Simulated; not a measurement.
# V_K (0) in a 54-atom cell of KBr (Fm-3m), part 2 of 3

How does the lattice of KBr (Fm-3m) respond to V_K at charge 0, and which states lie at the filling edge? The model is a cell of 54 host atoms with 1 K taken out.

Plane-wave PAW DFT, PBEsol; relaxation and single points of a defect supercell.

So far. Step 2 (Relaxation, PBEsol): After 80 cycles the residual stands at 3.7e-4, against 0.020 at cycle 41 and a least value of 3.6e-5. The cap of 80 cycles in the input ended the loop.

## (3) Geometry

Level of this step: plane-wave PAW DFT, PBEsol; relaxation of all atoms of a defect supercell; PAW set soft_1.

Random displacements of about 0.05 Å break the site symmetry at the start, so that the relaxation can reach a distorted minimum if there is one. Forces are taken at one point at (¼, ¼, ¼). The electron count is odd, so at least one spin is unpaired; this run locks the moment at 1 μB.

Run again with a Fermi–Dirac width of 0.01 eV in place of fixed occupations.

The input, q0_M1.relax_smeared/input.yaml:

```yaml
crystal:
  lattice:
    - [0.0, 9.82489774, 9.82489774]
    - [9.82489774, 0.0, 9.82489774]
    - [9.82489774, 9.82489774, 0.0]
  atoms:
    - { symbol: K, position: [0.0, 0.0, 0.0] }
    - { symbol: Br, position: [0.16666667, 0.16666667, 0.16666667] }
    - { symbol: K, position: [0.0, 0.0, 0.33333333] }
    - { symbol: Br, position: [0.16666667, 0.16666667, 0.5] }
    - { symbol: K, position: [0.0, 0.0, 0.66666667] }
    - { symbol: Br, position: [0.16666667, 0.16666667, 0.83333333] }
    - { symbol: K, position: [0.0, 0.33333333, 0.0] }
    - { symbol: Br, position: [0.16666667, 0.5, 0.16666667] }
    - { symbol: K, position: [0.0, 0.33333333, 0.33333333] }
    - { symbol: Br, position: [0.16666667, 0.5, 0.5] }
    - { symbol: K, position: [0.0, 0.33333333, 0.66666667] }
    - { symbol: Br, position: [0.16666667, 0.5, 0.83333333] }
    - { symbol: K, position: [0.0, 0.66666667, 0.0] }
    - { symbol: Br, position: [0.16666667, 0.83333333, 0.16666667] }
    - { symbol: K, position: [0.0, 0.66666667, 0.33333333] }
    - { symbol: Br, position: [0.16666667, 0.83333333, 0.5] }
    - { symbol: K, position: [0.0, 0.66666667, 0.66666667] }
    - { symbol: Br, position: [0.16666667, 0.83333333, 0.83333333] }
    - { symbol: K, position: [0.33333333, 0.0, 0.0] }
    - { symbol: Br, position: [0.5, 0.16666667, 0.16666667] }
    - { symbol: K, position: [0.33333333, 0.0, 0.33333333] }
    - { symbol: Br, position: [0.5, 0.16666667, 0.5] }
    - { symbol: K, position: [0.33333333, 0.0, 0.66666667] }
    - { symbol: Br, position: [0.5, 0.16666667, 0.83333333] }
    - { symbol: K, position: [0.33333333, 0.33333333, 0.0] }
    - { symbol: Br, position: [0.5, 0.5, 0.16666667] }
    - { symbol: K, position: [0.33333333, 0.33333333, 0.33333333] }
    - { symbol: Br, position: [0.5, 0.5, 0.5] }
    - { symbol: K, position: [0.33333333, 0.33333333, 0.66666667] }
    - { symbol: Br, position: [0.5, 0.5, 0.83333333] }
    - { symbol: K, position: [0.33333333, 0.66666667, 0.0] }
    - { symbol: Br, position: [0.5, 0.83333333, 0.16666667] }
    - { symbol: K, position: [0.33333333, 0.66666667, 0.33333333] }
    - { symbol: Br, position: [0.5, 0.83333333, 0.5] }
    - { symbol: K, position: [0.33333333, 0.66666667, 0.66666667] }
    - { symbol: Br, position: [0.5, 0.83333333, 0.83333333] }
    - { symbol: K, position: [0.66666667, 0.0, 0.0] }
    - { symbol: Br, position: [0.83333333, 0.16666667, 0.16666667] }
    - { symbol: K, position: [0.66666667, 0.0, 0.33333333] }
    - { symbol: Br, position: [0.83333333, 0.16666667, 0.5] }
    - { symbol: K, position: [0.66666667, 0.0, 0.66666667] }
    - { symbol: Br, position: [0.83333333, 0.16666667, 0.83333333] }
    - { symbol: K, position: [0.66666667, 0.33333333, 0.0] }
    - { symbol: Br, position: [0.83333333, 0.5, 0.16666667] }
    - { symbol: K, position: [0.66666667, 0.33333333, 0.33333333] }
    - { symbol: Br, position: [0.83333333, 0.5, 0.5] }
    - { symbol: K, position: [0.66666667, 0.33333333, 0.66666667] }
    - { symbol: Br, position: [0.83333333, 0.5, 0.83333333] }
    - { symbol: K, position: [0.66666667, 0.66666667, 0.0] }
    - { symbol: Br, position: [0.83333333, 0.83333333, 0.16666667] }
    - { symbol: Br, position: [0.83333333, 0.83333333, 0.5] }
    - { symbol: K, position: [0.66666667, 0.66666667, 0.66666667] }
    - { symbol: Br, position: [0.83333333, 0.83333333, 0.83333333] }
  host:
    repeats: [3, 3, 3]
    atoms:
      - { symbol: K, position: [0.0, 0.0, 0.0] }
      - { symbol: Br, position: [0.5, 0.5, 0.5] }
basis:
  ecutwfc: 420
  xc_grid: 2
hamiltonian:
  xc: pbesol
  pseudopotentials: { kind: paw, paw: { folder: soft_1 }, xc_functional: pbe }
kpoints:
  mp_grid: { grid: [1, 1, 1], shift: [0.25, 0.25, 0.25] }
magnetization:
  spin_polarized: true
  initial_magnetization: 1
  spin_locking: { lock_magnetization: hard }
scf:
  occupations: { method: fermi_dirac, width: 0.01 }
  max_iter: 80
output:
  forces: true
  charged_corrections:
    epsilon: 2.62
    static_epsilon: 5.31
    defect_position: [0.666667, 0.666667, 0.333333]
relax:
  f_tol: 0.02
  max_steps: 80
  random_displacement: { amplitude: 0.05, seed: 7895 }
checkpoint:
  write: "../q0_M1.relax_smeared.run"
  compress: false
  write_wavefunctions: true
  write_every: 100000
```

Run with:

```
$ dft run input.yaml --threads 8 --pin off --max-ram 15073MiB --backend cpu --events-out ev --progress --plain --runs-dir out
```

Numbers of over 12 decimals in the logs are rounded to 6 here.

The program printed:

```text
[...]
Crystal: 53 atoms, lattice volume = 1896.768 Å³
Basis set: ecut = 420 eV, 37117 PW (Γ), exchange–correlation on 192×192×192 points (8 copies of the dense FFT grid, shifted against one another)
Bands: 265, of which v1, the nominal top of the filled ones, is band 212 counted from 1 (211 counted from 0)
Symmetry: 1 space group operations
k-points: 1
[...]
Starting moments: Σ|m| = 1 μB on 53 of 53 sites
[...]
SCF iter   1: F=—  HF=-113410.128033 eV  |F-HF|=—  |Δ(HF+E_count)|=         —  Δρ=1.90e-2 (↑1.75e-2 ↓1.90e-2)  dr2=4.64e1  dr2_m=8.27e-2  M=1.000 μB ∫|m|=1.045 μB  β_m=0.30  ethr=3.10e-3  ⟨swp⟩=8.0  Hψ=2362  notcnv=0  defer=40
[...]
SCF iter  23: F=-113390.770705 eV  HF=-113390.770706 eV  |F-HF|=2.11e-7  |Δ(HF+E_count)|=   2.15e-7  Δρ=2.42e-6 (↑5.44e-7 ↓2.42e-6)  dr2=4.15e-7  dr2_m=2.50e-8  M=1.000 μB ∫|m|=1.030 μB  ethr=4.37e-10  ⟨swp⟩=2.0  Hψ=869  notcnv=0
SCF 1 converged in 23 iterations: F = -113390.770705 eV  dr2 = 4.15e-7
[...]
relax step   1: F+E_penalty+E_count = -113390.77070539 eV  Δ(F+E_penalty+E_count) = +0.000e0 eV  max|allowed force component| = 1.480e-1 eV/Å  Δτ_max = 0.0000 Å  (23 SCF iters, dr2 threshold 1.00e-5 eV, accepted)
[... the SCF cycles and remarks between the steps are left out from here to the last step ...]
relax step   2: F+E_penalty+E_count = -113390.89899859 eV  Δ(F+E_penalty+E_count) = -1.283e-1 eV  max|allowed force component| = 8.962e-2 eV/Å  Δτ_max = 0.0888 Å  (16 SCF iters, dr2 threshold 1.37e-6 eV, accepted)
relax step   3: F+E_penalty+E_count = -113390.94200100 eV  Δ(F+E_penalty+E_count) = -4.300e-2 eV  max|allowed force component| = 1.080e-2 eV/Å  Δτ_max = 0.0859 Å  (14 SCF iters, dr2 threshold 5.02e-7 eV, accepted)
iter 1 solved again at ethr=1.02e-10 eV; its pass at ethr=3.10e-3 eV (dr2=4.33e-7 eV) is discarded
[...]
SCF iter   5: F=-113390.942001 eV  HF=-113390.942001 eV  |F-HF|=2.01e-8  |Δ(HF+E_count)|=   8.09e-9  Δρ=6.95e-7 (↑2.90e-7 ↓6.95e-7)  dr2=4.00e-8  dr2_m=1.68e-9  M=1.000 μB ∫|m|=1.032 μB  ethr=2.36e-11  ⟨swp⟩=2.0  Hψ=1145  notcnv=0
SCF 4 converged in 5 iterations: F = -113390.942001 eV  dr2 = 4.00e-8
relax step   4: F+E_penalty+E_count = -113390.94200120 eV  Δ(F+E_penalty+E_count) = -1.956e-7 eV  max|allowed force component| = 1.076e-2 eV/Å  Δτ_max = 0.0000 Å  (5 SCF iters, accepted)
NSCF: frozen V_eff on 1 k-points
the band table was solved once a step of the walk had ended and its energy, with any forces and stress, was formed, with the checks that follow a solve (2536 applications of the Hamiltonian). They found nothing against the state; [...]
SCF converged after 5 iterations
Magnetization: 1.0000 μB (212.0000 up, 211.0000 down)
Absolute magnetization: 1.0250 μB (∫|ρ↑−ρ↓|, with the PAW one-centre terms)
[...]
Per-site moments (μB) at R_I (Å): [(0.000873478, 1.309460), (0.024446, 1.350824), (1.1125773109533675e-5, 1.347644), [... 50 left out ...]
Free energy (F): -113390.942001 eV
[...]
Internal energy: -113390.926473 eV  (E = F + TS)
E sigma→0 (E₀):  -113390.934237 eV
Entropy (-TS):   -0.015528 eV (-0.293 meV/atom)
Fermi energy:    0.985936 (↑ 3.242363, ↓ 0.985936) eV
[...]
--- Forces (eV/Å), atoms counted from 1 ---
  atom   1  K      0.00113723     0.00110632    -0.00325501
  atom   2  Br    -0.00147497    -0.00062116     0.00196204
  [... 10 atoms left out ...]
  atom  13  K      0.00241303     0.00015331    -0.00286525
  [... 1 atom left out ...]
  atom  15  K     -0.00312020    -0.00245894    -0.00460852
  [... 12 atoms left out ...]
  atom  28  Br     0.00369924     0.00395243    -0.00647835
  [... 3 atoms left out ...]
  atom  32  Br     0.00314236    -0.01075948     0.00035241
  [... 1 atom left out ...]
  atom  34  Br     0.00771435    -0.00250807    -0.00667618
  [... 9 atoms left out ...]
  atom  44  Br    -0.00603675     0.00299754     0.00107062
  [... 1 atom left out ...]
  atom  46  Br    -0.00408066     0.00765516    -0.00176438
  atom  47  K      0.00171138    -0.00413937     0.00336668
  [... 2 atoms left out ...]
  atom  50  Br     0.00085939    -0.00010850     0.00796983
  [... 1 atom left out ...]
  atom  52  K     -0.00272758    -0.00114117     0.00076878
  [... 1 atom left out ...]
  max |Σ_I F_I| component: 3.94e-5 eV/Å
--- Band table (eV) ---
[...]
--- Relaxed structure (4 steps of the walk, 4 accepted, 0 SCFs on fresh bases) ---
  F+E_penalty+E_count = -113390.94200120 eV   max|allowed force component| = 1.076e-2 eV/Å
  atoms:
    - { symbol: K, position: [0.001415, 0.001475, -0.001379] }
    - { symbol: Br, position: [0.166234, 0.166851, 0.167534] }
    [... 10 atoms left out ...]
    - { symbol: K, position: [-0.004209, 0.666667, 0.003861] }
    [... 1 atom left out ...]
    - { symbol: K, position: [-0.003568, 0.667133, 0.333565] }
    [... 12 atoms left out ...]
    - { symbol: Br, position: [0.492849, 0.493192, 0.506577] }
    [... 3 atoms left out ...]
    - { symbol: Br, position: [0.493538, 0.839567, 0.160238] }
    [... 1 atom left out ...]
    - { symbol: Br, position: [0.493339, 0.840284, 0.506789] }
    [... 9 atoms left out ...]
    - { symbol: Br, position: [0.839485, 0.493245, 0.159784] }
    [... 1 atom left out ...]
    - { symbol: Br, position: [0.839582, 0.493912, 0.506908] }
    - { symbol: K, position: [0.666384, 0.337212, 0.662974] }
    [... 2 atoms left out ...]
    - { symbol: Br, position: [0.839774, 0.840013, 0.160278] }
    [... 1 atom left out ...]
    - { symbol: K, position: [0.666242, 0.667012, 0.663647] }
    [... 1 atom left out ...]
```

Wall time 2.2 min (8 threads of Arm Neoverse V2, shared host); peak memory 5 GiB; 17 min of CPU time.

Relaxation path:

| step | energy less that of the first step (eV) | largest force component (eV/Å) |
| --- | --- | --- |
| 1 | 0.0000 | 0.1480 |
| 2 | -0.1283 | 0.0896 |
| 3 | -0.1713 | 0.0108 |
| 4 | -0.1713 | 0.0108 |

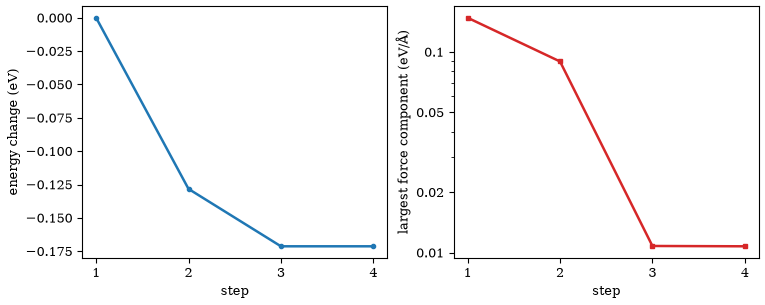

Energy and largest force along the relaxation.

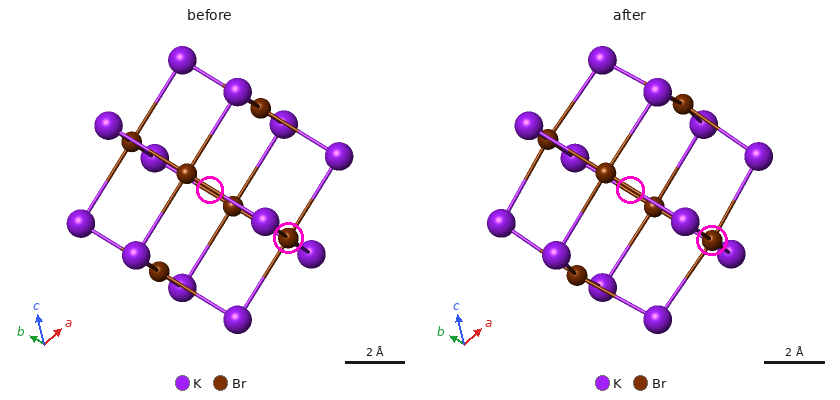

Before and after: the atoms that start within 5 Å of the centre. Br44, which moves most, is ringed if it is among them. A ring with no atom in it marks the empty centre.

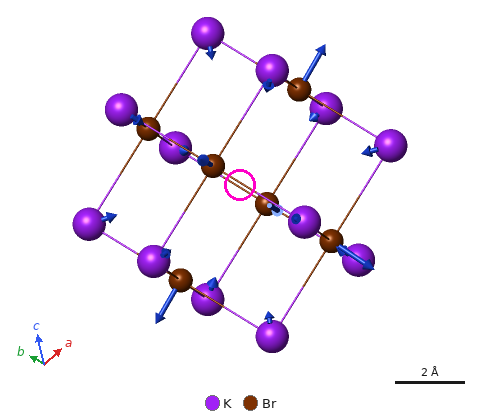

Displacements in the relaxation from the typed sites near the centre, exaggerated, the mean shift taken out; the longest in the cell stands for 0.14 Å. A ring marks the centre wherever it is empty.

The atoms that moved most (Å, from the sites as typed, ahead of the random displacement, the mean shift of all atoms taken out):

| atom | dx | dy | dz | length |
| --- | --- | --- | --- | --- |
| Br44 | -0.136 | -0.005 | -0.003 | 0.136 |
| Br28 | -0.004 | -0.003 | -0.135 | 0.135 |
| Br34 | 0.133 | 0.003 | 0.005 | 0.133 |
| Br46 | 0.006 | 0.131 | 0.004 | 0.132 |
| Br50 | 0.001 | 0.003 | 0.131 | 0.132 |
| Br32 | -0.004 | -0.124 | 0.000 | 0.125 |
| K9 | 0.039 | -0.039 | 0.001 | 0.055 |
| K47 | 0.000 | -0.037 | 0.038 | 0.053 |

The largest force component ends at 0.0108 eV/Å, within the tolerance of 0.02 eV/Å. The energy fell by 0.17 eV, counted from the randomly displaced start.

The atoms nearest to the centre after the run:

| atom | distance (Å) |
| --- | --- |
| Br32 | 3.402 |
| Br50 | 3.404 |
| Br46 | 3.404 |
| Br44 | 3.409 |
| Br34 | 3.410 |
| Br28 | 3.412 |
| K9 | 4.573 |
| K13 | 4.575 |
| K47 | 4.579 |
| K37 | 4.580 |
| K35 | 4.583 |
| K21 | 4.583 |
| K15 | 4.587 |
| K52 | 4.589 |
| K39 | 4.589 |
| K45 | 4.590 |

[end of part 2 of 3]

[Logs are printed without paths, hosts, clocks, repeated set-up lines and the standing remarks that a program may print on its own settings, such as how far it seeks lower states.]

[Hosts, paths, dates, database ids (printed as entryN), source tags and the programs' standing remarks are cut or masked in the printed files.]

[A defect's name tells the site on which it was built; relaxed atoms can leave that site.]

[For some hosts the program warned that the k-mesh of the response run may be too coarse for force constants and the static dielectric constant; such warnings are not shown here.]
